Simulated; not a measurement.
# Second-order quadrupolar lines: ²⁵Mg in MgO₂

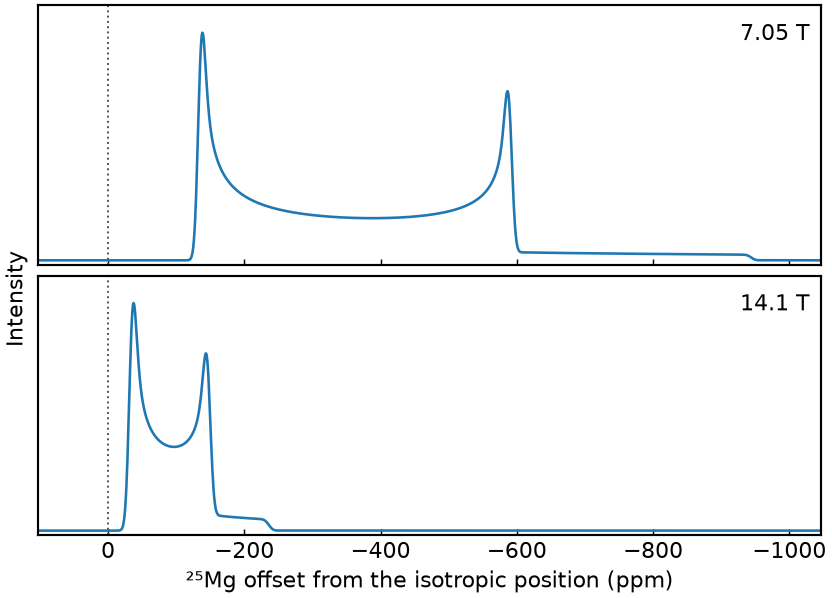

MgO₂ in the trigonal space group R3̄m. The field gradients at the nuclei come from a PBEsol calculation by the program. ²⁵Mg has spin 5/2. Drawn is its central transition under fast spinning, to second order in the quadrupolar coupling, with 11 ppm of broadening; dotted lines mark the isotropic shift.

```
site       neighbours  atoms in the computed cell  C_Q (MHz)     η
  Mg  six O at 2.08 Å                           1       4.61  0.00
```

The steps and horns of the line aren't separate sites; they belong to crystallites turned differently against the field. The second-order effect pulls the line to the right of its isotropic position, the centre of gravity of Mg by 377.6 ppm at 7.05 T and by 94.4 ppm at 14.1 T. In ppm it falls with the square of the field, so the width shrinks by the same factor, 4.0. Whether MgO₂ takes this structure at room conditions isn't tested here.

Measured cost: 1.8 s on 4 threads of Arm Neoverse N1, shared host (SCF and fields at the nuclei, PBEsol, MgO2, 3 atoms, k-mesh 10×10×10, cutoff 420 eV).
